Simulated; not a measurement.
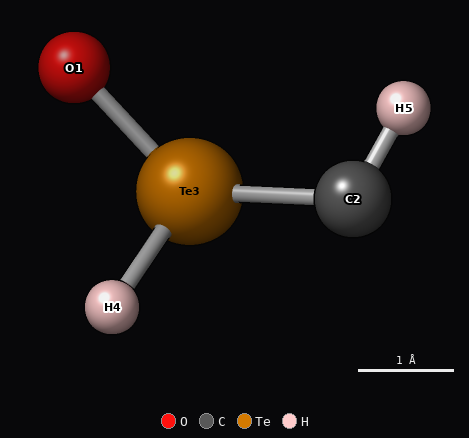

Figure 1. The input geometry (ball-and-stick view, seen at a tilt; atoms are numbered from 1 in the order of the input). Bond lengths as drawn: C–H 1.11 Å, C–Te 1.98 Å, H–Te 1.68 Å and O–Te 1.81 Å.

# Single-point calculation, with input and output: CH₂OTe

- system: CH₂OTe
- method: RKS PBE-D4/def2-TZVPP

The geometry comes from this level: PBE0-D4/def2-TZVP.

The input
```yaml
crystal:
  periodic: [false, false, false]
  atoms:
    - {symbol: O, position_ang: [-2.036859, 0.735502, 0.262842]}
    - {symbol: C, position_ang: [1.321466, -0.138141, -0.103161]}
    - {symbol: Te, position_ang: [-0.646773, -0.300162, -0.254048]}
    - {symbol: H, position_ang: [-0.849099, -1.769268, 0.524793]}
    - {symbol: H, position_ang: [1.583955, 0.925949, -0.262806]}
basis:
  gaussian: {orbitals: def2-TZVPP}
hamiltonian: {xc: pbe, dispersion: d4}
```

Launched with:
```bash
dft run in.yaml --threads 2 --pin off --events-out ev --progress --plain --max-ram 4352MiB
```

Log
```
Functional definition: PBE
  name "PBE"
  cite "Perdew, Burke & Ernzerhof, Phys. Rev. Lett. 77, 3865 (1996) doi:10.1103/PhysRevLett.77.3865"
  parent pbe
  parameter kappa = 0.804
  parameter beta = 0.06672455060314922
  exchange = pbe_x(kappa = kappa, mu = beta*pi^2/3)
  correlation = pbe_c(beta = beta)
835 factors; their error is unknown
mean field evaluation 1: about -10380.7265 eV, gradient 9.7e1 eV
mean field evaluation 2: about -10237.3406 eV, gradient 2.3e2 eV
mean field evaluation 4: about -10326.4662 eV, gradient 1.7e2 eV
mean field evaluation 8: about -10401.9998 eV, gradient 3.5e0 eV
mean field evaluation 16: about -10401.9044 eV, gradient 5.9e-2 eV
mean field -10401.90445904 eV, -382.2629382057 hartree, gradient 7.7e-5 eV, S^2 0.000000; 1 other end points of the search recorded, 0 dependent functions left out
reference -10401.90449514 eV, -382.2629395324 hartree; 20, 20 occupied and 120, 120 virtual orbitals, 835 factors
Total energy: -10401.99889107 eV, -382.2664085186 hartree
```

Results in brief

```json
{"quantity": "outcome", "value": "converged"}
{"quantity": "total energy", "value": "−10401.9989 eV"}
{"quantity": "mean-field energy", "value": "−10401.9045 eV"}
{"quantity": "dispersion energy", "value": "−0.0944 eV"}
{"quantity": "SCF solution under orbital rotations", "value": "stable"}
{"quantity": "hardware", "value": "2 threads of AMD EPYC, 15 GiB of memory available, shared host"}
{"quantity": "wall time", "value": "0.6 s (CPU time 1.1 s)"}
{"quantity": "peak memory", "value": "0.15 GiB"}
```
